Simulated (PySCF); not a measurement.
**BF₃H₃P: NMR shifts at several levels of theory**

How much do the NMR shifts of BF₃H₃P (`[BH3-][P+](F)(F)F`) depend on the level of theory, and what does each level cost?

Computed with PySCF 2.14.0, with density-fitted response routines of our own, on a single molecule in the gas phase. Atoms count from 0, in the outputs and in this text.

**What was measured.**

O. Kühl, Phosphorus-31 NMR Spectroscopy, Springer 2008, chapter 6 (publisher's sample) reports: ³¹P shift of P1 against 85 % H3PO4 (phase not stated) 107 ppm.

How close the calculation comes is told below.

**1. Starting geometry**

8 atoms, charge 0, multiplicity 1; geometry from: GFN2-xTB.

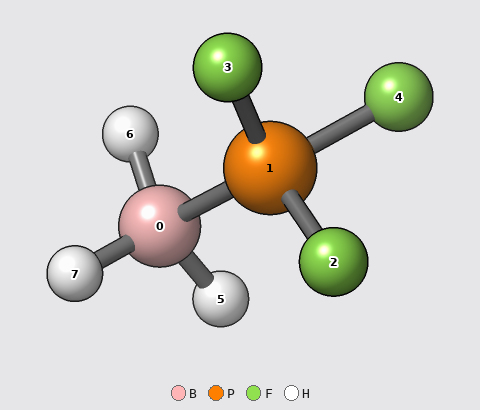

As it starts; boron pink, phosphorus orange, fluorine green, hydrogen white, atoms numbered.

**2. Relaxing the molecule at PBE0-D3(BJ)/def2-SVP**

The job: settings as JSON, then the geometry in Å.

```
{"job": {"xc": "PBE0", "basis": "def2-SVP", "d3": "d3bj", "grid": 1, "kind": "geom"}, "charge": 0, "multiplicity": 1}
B      1.125469    -0.163617     0.025020
P     -0.723619     0.109688    -0.021415
F     -1.663707    -0.708774    -1.000705
F     -1.358347     1.517554    -0.379800
F     -1.635130    -0.120326     1.255063
H      1.249899    -1.301956     0.315899
H      1.520575     0.584757     0.849316
H      1.493917     0.092086    -1.067944
```

Started as:

```
> OMP_NUM_THREADS=1 python probes_run.py task.json out
```

The driver reads the jobs from task.json and runs them one after another.

Standard output:

```text
step   0  E = -666.79108677  max force = 0.039767
step   1  E = -666.79862389  max force = 0.007866
step   2  E = -666.79899560  max force = 0.001653
step   3  E = -666.79902326  max force = 0.000600
step   4  E = -666.79903804  max force = 0.000469
step   5  E = -666.79905153  max force = 0.000833
step   6  E = -666.79908397  max force = 0.001410
step   7  E = -666.79910664  max force = 0.001108
step   8  E = -666.79913769  max force = 0.000515
step   9  E = -666.79915302  max force = 0.001103
step  10  E = -666.79916802  max force = 0.001643
step  11  E = -666.79917696  max force = 0.001290
step  12  E = -666.79918543  max force = 0.000499
step  13  E = -666.79919126  max force = 0.000355
optimisation converged
```

It took 31 s on 1 thread, shared host.

Along the way:

| step | energy from step 0 (eV) | largest force component (eV/Å) |
| --- | --- | --- |
| 0 | 0.0000 | 2.0449 |
| 1 | -0.2051 | 0.4045 |
| 2 | -0.2152 | 0.0850 |
| 3 | -0.2160 | 0.0309 |
| 4 | -0.2164 | 0.0241 |
| 5 | -0.2167 | 0.0428 |
| 6 | -0.2176 | 0.0725 |
| 7 | -0.2182 | 0.0570 |
| 8 | -0.2191 | 0.0265 |
| 9 | -0.2195 | 0.0567 |
| 10 | -0.2199 | 0.0845 |
| 11 | -0.2201 | 0.0663 |
| 12 | -0.2204 | 0.0257 |
| 13 | -0.2205 | 0.0183 |

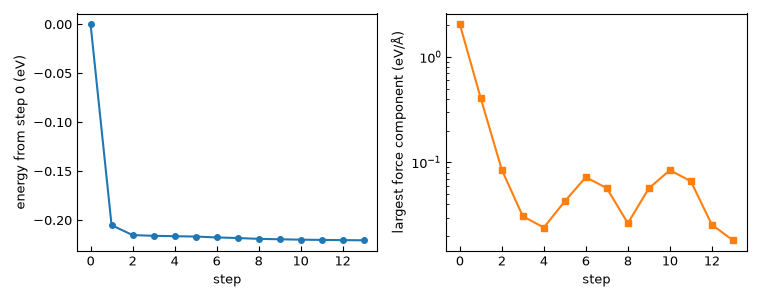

Energy and largest force along the relaxation.

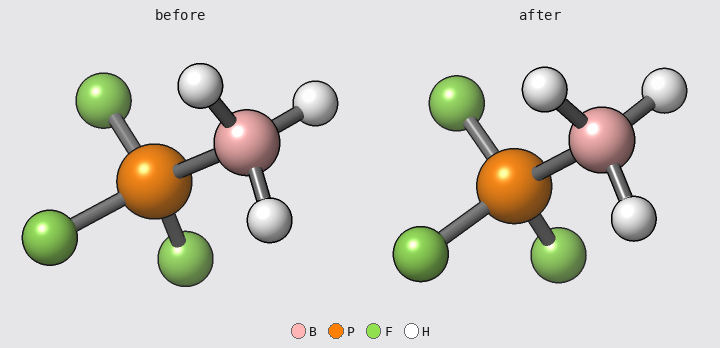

Before and after, at one scale.

Distances of close pairs at the start and the end, largest changes first:

| bond | before (Å) | after (Å) | change (Å) |
| --- | --- | --- | --- |
| B0–H6 | 1.181 | 1.218 | +0.036 |
| B0–H7 | 1.181 | 1.217 | +0.036 |
| B0–H5 | 1.181 | 1.216 | +0.035 |
| B0–P1 | 1.870 | 1.836 | -0.034 |
| P1–F3 | 1.585 | 1.570 | -0.015 |
| P1–F4 | 1.585 | 1.570 | -0.015 |
| P1–F2 | 1.585 | 1.571 | -0.014 |

The final coordinates are the input of the step that follows.

| at the end point | value |
| --- | --- |
| point group (found at 0.08 Å tolerance) | C3v |
| rotational constants (GHz, main isotopes) | 4.439, 3.719, 3.713 |
| dipole moment (D) | 1.41 |

**3. Nuclear shieldings: HF/pcSseg-2**

The job: settings as JSON, then the geometry in Å.

```
{"job": {"kind": "nmr", "xc": "HF", "basis": "pcSseg-2", "pop": false}, "charge": 0, "multiplicity": 1}
B      1.090424    -0.096969     0.028755
P     -0.737550     0.060326    -0.028509
F     -1.525229    -0.724667    -1.137706
F     -1.334260     1.496568    -0.244314
F     -1.553571    -0.383523     1.237540
H      1.263789    -1.285968     0.216704
H      1.374591     0.624979     0.967489
H      1.428953     0.317674    -1.064117
```

Level: GIAO HF/pcSseg-2 NMR shielding, non-relativistic, gas phase.

Standard output:

```text
final grid: 74064 points
cycle   1  E = -665.5957111197  dE =  7.539e-01  |g| = 8.051e-01  |ddm| = 1.938e+00
cycle   2  E = -665.6890415698  dE = -9.333e-02  |g| = 4.570e-01  |ddm| = 7.096e-01
cycle   3  E = -665.7203062191  dE = -3.126e-02  |g| = 6.599e-02  |ddm| = 2.265e-01
cycle   4  E = -665.7214266025  dE = -1.120e-03  |g| = 1.867e-02  |ddm| = 6.403e-02
cycle   5  E = -665.7215418382  dE = -1.152e-04  |g| = 3.397e-03  |ddm| = 2.414e-02
cycle   6  E = -665.7215489917  dE = -7.153e-06  |g| = 8.670e-04  |ddm| = 7.117e-03
cycle   7  E = -665.7215494511  dE = -4.594e-07  |g| = 2.297e-04  |ddm| = 1.525e-03
cycle   8  E = -665.7215494802  dE = -2.907e-08  |g| = 4.538e-05  |ddm| = 3.714e-04
cycle   9  E = -665.7215494813  dE = -1.109e-09  |g| = 1.200e-05  |ddm| = 7.773e-05
cycle  10  E = -665.7215494814  dE = -6.753e-11  |g| = 5.161e-06  |ddm| = 1.932e-05
converged SCF energy = -665.7215494814

GIAO shielding tensors (ppm)
atom      isotropic    diamagn.    paramagn.     s11        s22        s33       span
  0 B      160.412     188.057     -27.645    159.406    159.918    161.911      2.506
  1 P      238.976     955.222    -716.247    123.686    124.723    468.518    344.832
  2 F      274.834     467.597    -192.763    182.075    255.763    386.665    204.590
  3 F      275.204     467.585    -192.380    183.332    255.587    386.694    203.362
  4 F      275.065     467.602    -192.537    182.846    255.692    386.656    203.810
  5 H       30.787      28.545       2.242     27.634     29.319     35.407      7.773
  6 H       30.785      28.574       2.210     27.636     29.385     35.333      7.697
  7 H       30.786      28.551       2.235     27.634     29.346     35.378      7.744
```

Run time: 8.9 s. Hardware: 1 thread, shared host.

The references, computed at this level on geometries of the same kind, shield at (ppm): ¹H TMS 31.68, ¹⁹F CFCl3 245.3, ³¹P H3PO4 344.0, ¹¹B BF3·OEt2 114.5. Their shielding less the atom's gives the shift. The references are single molecules in the gas phase, so shifts against H2O, NH3, PH3, H3PO4 or CFCl3 are not on the usual liquid scales and can be off by tens of ppm. Atoms listed in one row are averaged.

| atoms | environment | σ (ppm) | δ (ppm) | measured |
| --- | --- | --- | --- | --- |
| H5, H6, H7 | hydrogen on a boron bonded to P | 30.79 | 0.90 | – |
| B0 | boron bonded to P, 3 H | 160.4 | -45.9 | – |
| P1 | phosphorus bonded to B, 3 F | 239.0 | 105.0 | 107.0 |
| F2, F3, F4 | fluorine bonded to P | 275.0 | -29.8 | – |

Sources of the measured values: O. Kühl, Phosphorus-31 NMR Spectroscopy, Springer 2008, chapter 6 (publisher's sample), against 85 % H3PO4.

**4. NMR shieldings: LDA/pcSseg-2**

Same as in step 3 but for these lines:

```diff
@@ -1,2 +1,2 @@
-{"job": {"kind": "nmr", "xc": "HF", "basis": "pcSseg-2", "pop": false}, "charge": 0, "multiplicity": 1}
+{"job": {"kind": "nmr", "xc": "LDA", "basis": "pcSseg-2", "pop": false}, "charge": 0, "multiplicity": 1}
 B      1.090424    -0.096969     0.028755
```

With the program's defaults for keys left out, this is: GIAO LDA/pcSseg-2 NMR shielding, non-relativistic, gas phase.

Standard output:

```text
coarse grid: 7832 points
cycle   1  E = -664.2233023747  dE =  6.587e-01  |g| = 9.100e-01  |ddm| = 2.126e+00
cycle   2  E = -663.8843066699  dE =  3.390e-01  |g| = 1.665e+00  |ddm| = 1.594e+00
cycle   3  E = -664.3707593601  dE = -4.865e-01  |g| = 1.571e-01  |ddm| = 1.024e+00
cycle   4  E = -664.3765155303  dE = -5.756e-03  |g| = 6.119e-02  |ddm| = 1.743e-01
cycle   5  E = -664.3772902033  dE = -7.747e-04  |g| = 2.451e-02  |ddm| = 6.876e-02
cycle   6  E = -664.3774743696  dE = -1.842e-04  |g| = 3.174e-03  |ddm| = 2.389e-02
cycle   7  E = -664.3774756509  dE = -1.281e-06  |g| = 2.821e-04  |ddm| = 1.438e-03
final grid: 74064 points
cycle   8  E = -664.3665128726  dE = -4.147e-05  |g| = 1.939e-03  |ddm| = 2.145e-02
cycle   9  E = -664.3665130541  dE = -1.815e-07  |g| = 1.502e-03  |ddm| = 1.985e-03
cycle  10  E = -664.3665133956  dE = -3.414e-07  |g| = 8.794e-04  |ddm| = 1.218e-03
cycle  11  E = -664.3665135013  dE = -1.058e-07  |g| = 2.105e-04  |ddm| = 3.993e-04
cycle  12  E = -664.3665135106  dE = -9.227e-09  |g| = 2.576e-05  |ddm| = 1.376e-04
cycle  13  E = -664.3665135106  dE = -4.752e-11  |g| = 1.619e-05  |ddm| = 1.858e-05
converged SCF energy = -664.3665135106

GIAO shielding tensors (ppm)
atom      isotropic    diamagn.    paramagn.     s11        s22        s33       span
  0 B      151.672     193.840     -42.167    147.756    148.238    159.023     11.267
  1 P      132.306     959.613    -827.307     25.115     25.966    345.838    320.724
  2 F      188.800     467.427    -278.627     81.674    156.744    327.982    246.308
  3 F      189.032     467.410    -278.378     83.109    156.066    327.922    244.813
  4 F      188.965     467.428    -278.463     82.581    156.387    327.925    245.344
  5 H       29.568      28.065       1.502     26.495     28.263     33.945      7.450
  6 H       29.556      28.068       1.488     26.483     28.312     33.872      7.389
  7 H       29.563      28.061       1.502     26.490     28.283     33.916      7.426
```

Wall time 19 s (1 thread, shared host).

This run: δ B0 -60.7, P1 126.8, F2 -50.7, H5 1.21 ppm (means over like atoms).

**5. NMR shieldings: PBE/pcSseg-2**

Same as in step 4 but for these lines:

```diff
@@ -1,2 +1,2 @@
-{"job": {"kind": "nmr", "xc": "LDA", "basis": "pcSseg-2", "pop": false}, "charge": 0, "multiplicity": 1}
+{"job": {"kind": "nmr", "xc": "PBE", "basis": "pcSseg-2", "pop": false}, "charge": 0, "multiplicity": 1}
 B      1.090424    -0.096969     0.028755
```

Level: GIAO PBE/pcSseg-2 NMR shielding, non-relativistic, gas phase.

Standard output:

```text
coarse grid: 7832 points
cycle   1  E = -667.1549432922  dE =  6.732e-01  |g| = 9.424e-01  |ddm| = 2.088e+00
cycle   2  E = -666.8098878197  dE =  3.451e-01  |g| = 1.717e+00  |ddm| = 1.569e+00
cycle   3  E = -667.3114674748  dE = -5.016e-01  |g| = 1.589e-01  |ddm| = 9.857e-01
cycle   4  E = -667.3175443351  dE = -6.077e-03  |g| = 5.980e-02  |ddm| = 1.850e-01
cycle   5  E = -667.3183395145  dE = -7.952e-04  |g| = 2.183e-02  |ddm| = 6.547e-02
cycle   6  E = -667.3184824626  dE = -1.429e-04  |g| = 2.726e-03  |ddm| = 2.120e-02
cycle   7  E = -667.3184834258  dE = -9.632e-07  |g| = 2.726e-04  |ddm| = 1.059e-03
final grid: 74064 points
cycle   8  E = -667.3196111254  dE = -8.439e-05  |g| = 5.733e-03  |ddm| = 2.961e-02
cycle   9  E = -667.3196036483  dE =  7.477e-06  |g| = 7.480e-03  |ddm| = 1.272e-02
cycle  10  E = -667.3196203758  dE = -1.673e-05  |g| = 7.296e-04  |ddm| = 8.049e-03
cycle  11  E = -667.3196205135  dE = -1.377e-07  |g| = 3.893e-04  |ddm| = 9.074e-04
cycle  12  E = -667.3196205391  dE = -2.566e-08  |g| = 1.096e-04  |ddm| = 2.118e-04
cycle  13  E = -667.3196205414  dE = -2.302e-09  |g| = 3.796e-05  |ddm| = 8.692e-05
cycle  14  E = -667.3196205417  dE = -2.385e-10  |g| = 7.314e-06  |ddm| = 2.126e-05
converged SCF energy = -667.3196205417

GIAO shielding tensors (ppm)
atom      isotropic    diamagn.    paramagn.     s11        s22        s33       span
  0 B      151.456     193.206     -41.750    148.317    148.803    157.249      8.933
  1 P      160.917     959.642    -798.725     61.173     61.959    359.619    298.446
  2 F      199.576     468.081    -268.506     95.483    167.831    335.412    239.929
  3 F      199.861     468.060    -268.199     96.916    167.292    335.374    238.459
  4 F      199.769     468.080    -268.311     96.385    167.555    335.367    238.982
  5 H       30.051      28.661       1.389     27.085     28.789     34.278      7.194
  6 H       30.038      28.670       1.368     27.072     28.836     34.207      7.135
  7 H       30.046      28.659       1.387     27.079     28.808     34.250      7.171
```

It took 23 s on 1 thread, shared host.

Key values: δ B0 -58.8, P1 120.9, F2 -56.8, H5 1.13 ppm (means over like atoms).

**6. Shielding tensors: BLYP/pcSseg-2**

Same as in step 5 but for these lines:

```diff
@@ -1,2 +1,2 @@
-{"job": {"kind": "nmr", "xc": "PBE", "basis": "pcSseg-2", "pop": false}, "charge": 0, "multiplicity": 1}
+{"job": {"kind": "nmr", "xc": "BLYP", "basis": "pcSseg-2", "pop": false}, "charge": 0, "multiplicity": 1}
 B      1.090424    -0.096969     0.028755
```

With the program's defaults for keys left out, this is: GIAO BLYP/pcSseg-2 NMR shielding, non-relativistic, gas phase.

Standard output:

```text
coarse grid: 7832 points
cycle   1  E = -667.5879985613  dE =  6.787e-01  |g| = 1.013e+00  |ddm| = 2.076e+00
cycle   2  E = -667.1652303607  dE =  4.228e-01  |g| = 1.913e+00  |ddm| = 1.643e+00
cycle   3  E = -667.7624535264  dE = -5.972e-01  |g| = 1.717e-01  |ddm| = 1.030e+00
cycle   4  E = -667.7695003576  dE = -7.047e-03  |g| = 6.829e-02  |ddm| = 2.136e-01
cycle   5  E = -667.7706177532  dE = -1.117e-03  |g| = 2.164e-02  |ddm| = 7.365e-02
cycle   6  E = -667.7707543661  dE = -1.366e-04  |g| = 2.701e-03  |ddm| = 2.093e-02
cycle   7  E = -667.7707553881  dE = -1.022e-06  |g| = 2.413e-04  |ddm| = 1.074e-03
final grid: 74064 points
cycle   8  E = -667.7654588689  dE = -5.795e-05  |g| = 3.743e-03  |ddm| = 2.661e-02
cycle   9  E = -667.7654547893  dE =  4.080e-06  |g| = 6.384e-03  |ddm| = 4.294e-03
cycle  10  E = -667.7654609615  dE = -6.172e-06  |g| = 7.896e-04  |ddm| = 3.087e-03
cycle  11  E = -667.7654610636  dE = -1.021e-07  |g| = 1.758e-04  |ddm| = 4.966e-04
cycle  12  E = -667.7654610715  dE = -7.871e-09  |g| = 6.407e-05  |ddm| = 1.764e-04
cycle  13  E = -667.7654610720  dE = -4.959e-10  |g| = 4.128e-05  |ddm| = 4.260e-05
cycle  14  E = -667.7654610722  dE = -2.744e-10  |g| = 3.796e-06  |ddm| = 2.024e-05
converged SCF energy = -667.7654610722

GIAO shielding tensors (ppm)
atom      isotropic    diamagn.    paramagn.     s11        s22        s33       span
  0 B      148.099     191.197     -43.097    145.007    145.519    153.772      8.765
  1 P      148.008     959.000    -810.993     46.550     47.332    350.141    303.592
  2 F      202.860     468.956    -266.096     99.438    169.812    339.330    239.892
  3 F      203.187     468.933    -265.746    100.897    169.339    339.326    238.428
  4 F      203.076     468.954    -265.878    100.354    169.570    339.303    238.949
  5 H       30.277      28.767       1.510     27.426     29.095     34.311      6.885
  6 H       30.264      28.773       1.491     27.412     29.138     34.243      6.831
  7 H       30.272      28.763       1.509     27.420     29.112     34.285      6.865
```

It took 23 s on 1 thread, shared host.

Key values: δ B0 -57.0, P1 123.2, F2 -59.9, H5 1.10 ppm (means over like atoms).

**7. Shielding tensors: BP86/pcSseg-2**

Same as in step 6 but for these lines:

```diff
@@ -1,2 +1,2 @@
-{"job": {"kind": "nmr", "xc": "BLYP", "basis": "pcSseg-2", "pop": false}, "charge": 0, "multiplicity": 1}
+{"job": {"kind": "nmr", "xc": "BP86", "basis": "pcSseg-2", "pop": false}, "charge": 0, "multiplicity": 1}
 B      1.090424    -0.096969     0.028755
```

Level: GIAO BP86/pcSseg-2 NMR shielding, non-relativistic, gas phase.

Standard output:

```text
coarse grid: 7832 points
cycle   1  E = -667.6718695978  dE =  6.715e-01  |g| = 9.496e-01  |ddm| = 2.083e+00
cycle   2  E = -667.3229493374  dE =  3.489e-01  |g| = 1.741e+00  |ddm| = 1.548e+00
cycle   3  E = -667.8283239287  dE = -5.054e-01  |g| = 1.598e-01  |ddm| = 9.719e-01
cycle   4  E = -667.8345234620  dE = -6.200e-03  |g| = 5.901e-02  |ddm| = 1.846e-01
cycle   5  E = -667.8353035108  dE = -7.800e-04  |g| = 2.098e-02  |ddm| = 6.465e-02
cycle   6  E = -667.8354339195  dE = -1.304e-04  |g| = 2.652e-03  |ddm| = 2.017e-02
cycle   7  E = -667.8354348736  dE = -9.541e-07  |g| = 2.401e-04  |ddm| = 9.806e-04
final grid: 74064 points
cycle   8  E = -667.8330324403  dE = -6.114e-05  |g| = 7.009e-03  |ddm| = 2.931e-02
cycle   9  E = -667.8330187120  dE =  1.373e-05  |g| = 1.210e-02  |ddm| = 8.495e-03
cycle  10  E = -667.8330398669  dE = -2.115e-05  |g| = 1.196e-03  |ddm| = 5.168e-03
cycle  11  E = -667.8330401574  dE = -2.905e-07  |g| = 3.561e-04  |ddm| = 1.217e-03
cycle  12  E = -667.8330401950  dE = -3.757e-08  |g| = 8.168e-05  |ddm| = 3.993e-04
cycle  13  E = -667.8330401967  dE = -1.724e-09  |g| = 2.764e-05  |ddm| = 8.984e-05
cycle  14  E = -667.8330401968  dE = -1.273e-10  |g| = 1.293e-05  |ddm| = 1.857e-05
converged SCF energy = -667.8330401968

GIAO shielding tensors (ppm)
atom      isotropic    diamagn.    paramagn.     s11        s22        s33       span
  0 B      150.919     192.870     -41.951    147.837    148.327    156.593      8.756
  1 P      158.582     959.712    -801.130     58.268     59.042    358.436    300.169
  2 F      201.300     467.790    -266.489     97.803    169.968    336.129    238.326
  3 F      201.598     467.771    -266.173     99.245    169.456    336.094    236.849
  4 F      201.501     467.790    -266.289     98.710    169.707    336.086    237.375
  5 H       30.107      28.643       1.463     27.169     28.867     34.285      7.116
  6 H       30.095      28.654       1.441     27.157     28.913     34.214      7.058
  7 H       30.102      28.641       1.461     27.163     28.886     34.257      7.094
```

It took 23 s on 1 thread, shared host.

This run: δ B0 -57.6, P1 121.7, F2 -57.5, H5 1.13 ppm (means over like atoms).

**8. NMR shieldings: OPBE/pcSseg-2**

Same as in step 7 but for these lines:

```diff
@@ -1,2 +1,2 @@
-{"job": {"kind": "nmr", "xc": "BP86", "basis": "pcSseg-2", "pop": false}, "charge": 0, "multiplicity": 1}
+{"job": {"kind": "nmr", "xc": "OPBE", "basis": "pcSseg-2", "pop": false}, "charge": 0, "multiplicity": 1}
 B      1.090424    -0.096969     0.028755
```

With the program's defaults for keys left out, this is: GIAO OPBE/pcSseg-2 NMR shielding, non-relativistic, gas phase.

Standard output:

```text
coarse grid: 7832 points
cycle   1  E = -667.4243956316  dE =  6.610e-01  |g| = 9.247e-01  |ddm| = 2.106e+00
cycle   2  E = -667.1351770925  dE =  2.892e-01  |g| = 1.614e+00  |ddm| = 1.443e+00
cycle   3  E = -667.5750689496  dE = -4.399e-01  |g| = 1.495e-01  |ddm| = 8.909e-01
cycle   4  E = -667.5808054513  dE = -5.737e-03  |g| = 4.954e-02  |ddm| = 1.735e-01
cycle   5  E = -667.5813579833  dE = -5.525e-04  |g| = 1.881e-02  |ddm| = 5.312e-02
cycle   6  E = -667.5814607108  dE = -1.027e-04  |g| = 2.683e-03  |ddm| = 1.879e-02
cycle   7  E = -667.5814619952  dE = -1.284e-06  |g| = 3.172e-04  |ddm| = 1.721e-03
final grid: 74064 points
cycle   8  E = -667.5859284354  dE = -1.454e-04  |g| = 3.551e-02  |ddm| = 5.675e-02
cycle   9  E = -667.5855731723  dE =  3.553e-04  |g| = 6.050e-02  |ddm| = 4.241e-02
cycle  10  E = -667.5861181558  dE = -5.450e-04  |g| = 4.629e-03  |ddm| = 2.605e-02
cycle  11  E = -667.5861237530  dE = -5.597e-06  |g| = 8.936e-04  |ddm| = 4.755e-03
cycle  12  E = -667.5861239650  dE = -2.120e-07  |g| = 2.620e-04  |ddm| = 1.064e-03
cycle  13  E = -667.5861239845  dE = -1.948e-08  |g| = 4.107e-05  |ddm| = 2.776e-04
cycle  14  E = -667.5861239849  dE = -4.452e-10  |g| = 1.281e-05  |ddm| = 3.777e-05
converged SCF energy = -667.5861239849

GIAO shielding tensors (ppm)
atom      isotropic    diamagn.    paramagn.     s11        s22        s33       span
  0 B      154.887     195.029     -40.141    152.227    152.697    159.738      7.510
  1 P      198.399     960.963    -762.563    103.437    104.205    387.557    284.120
  2 F      210.118     468.088    -257.970    108.324    181.200    340.829    232.506
  3 F      210.416     468.063    -257.646    109.727    180.759    340.764    231.037
  4 F      210.318     468.084    -257.766    109.204    180.984    340.767    231.563
  5 H       30.092      29.038       1.054     27.087     28.774     34.415      7.328
  6 H       30.079      29.052       1.027     27.074     28.819     34.343      7.269
  7 H       30.087      29.036       1.051     27.081     28.793     34.387      7.306
```

It took 23 s on 1 thread, shared host.

This run: δ B0 -57.2, P1 114.0, F2 -55.1, H5 1.11 ppm (means over like atoms).

**9. Shielding tensors: KT2/pcSseg-2**

Same as in step 8 but for these lines:

```diff
@@ -1,2 +1,2 @@
-{"job": {"kind": "nmr", "xc": "OPBE", "basis": "pcSseg-2", "pop": false}, "charge": 0, "multiplicity": 1}
+{"job": {"kind": "nmr", "xc": "KT2", "basis": "pcSseg-2", "pop": false}, "charge": 0, "multiplicity": 1}
 B      1.090424    -0.096969     0.028755
```

Method: GIAO KT2/pcSseg-2 NMR shielding, non-relativistic, gas phase.

Standard output:

```text
coarse grid: 7832 points
cycle   1  E = -674.7250595699  dE =  7.217e-01  |g| = 1.078e+00  |ddm| = 2.032e+00
cycle   2  E = -674.2593708050  dE =  4.657e-01  |g| = 2.034e+00  |ddm| = 1.573e+00
cycle   3  E = -674.9154510767  dE = -6.561e-01  |g| = 1.746e-01  |ddm| = 1.009e+00
cycle   4  E = -674.9234054097  dE = -7.954e-03  |g| = 6.889e-02  |ddm| = 2.402e-01
cycle   5  E = -674.9246349118  dE = -1.230e-03  |g| = 1.962e-02  |ddm| = 7.516e-02
cycle   6  E = -674.9247330314  dE = -9.812e-05  |g| = 3.713e-03  |ddm| = 2.079e-02
cycle   7  E = -674.9247369242  dE = -3.893e-06  |g| = 4.897e-04  |ddm| = 4.117e-03
final grid: 74064 points
cycle   8  E = -674.9349469051  dE = -2.318e-04  |g| = 3.129e-02  |ddm| = 5.961e-02
cycle   9  E = -674.9345924081  dE =  3.545e-04  |g| = 5.584e-02  |ddm| = 3.923e-02
cycle  10  E = -674.9350806805  dE = -4.883e-04  |g| = 4.019e-03  |ddm| = 2.769e-02
cycle  11  E = -674.9350827535  dE = -2.073e-06  |g| = 9.196e-04  |ddm| = 2.831e-03
cycle  12  E = -674.9350830064  dE = -2.529e-07  |g| = 1.750e-04  |ddm| = 1.086e-03
cycle  13  E = -674.9350830135  dE = -7.054e-09  |g| = 8.446e-05  |ddm| = 2.213e-04
cycle  14  E = -674.9350830153  dE = -1.798e-09  |g| = 2.392e-05  |ddm| = 7.012e-05
cycle  15  E = -674.9350830154  dE = -9.436e-11  |g| = 4.043e-06  |ddm| = 1.381e-05
converged SCF energy = -674.9350830154

GIAO shielding tensors (ppm)
atom      isotropic    diamagn.    paramagn.     s11        s22        s33       span
  0 B      154.170     193.526     -39.356    151.131    151.625    159.754      8.622
  1 P      199.920     961.919    -761.999    105.569    106.303    387.887    282.319
  2 F      201.136     468.952    -267.815     96.784    168.802    337.822    241.038
  3 F      201.443     468.934    -267.492     98.275    168.261    337.792    239.517
  4 F      201.344     468.953    -267.609     97.724    168.525    337.783    240.059
  5 H       30.041      28.464       1.577     27.005     28.719     34.399      7.394
  6 H       30.029      28.485       1.544     26.992     28.768     34.326      7.334
  7 H       30.036      28.466       1.571     26.999     28.739     34.371      7.371
```

It took 24 s on 1 thread, shared host.

In short: δ B0 -55.9, P1 113.2, F2 -65.0, H5 1.14 ppm (means over like atoms).

(Part 1 of 2 ends here.)
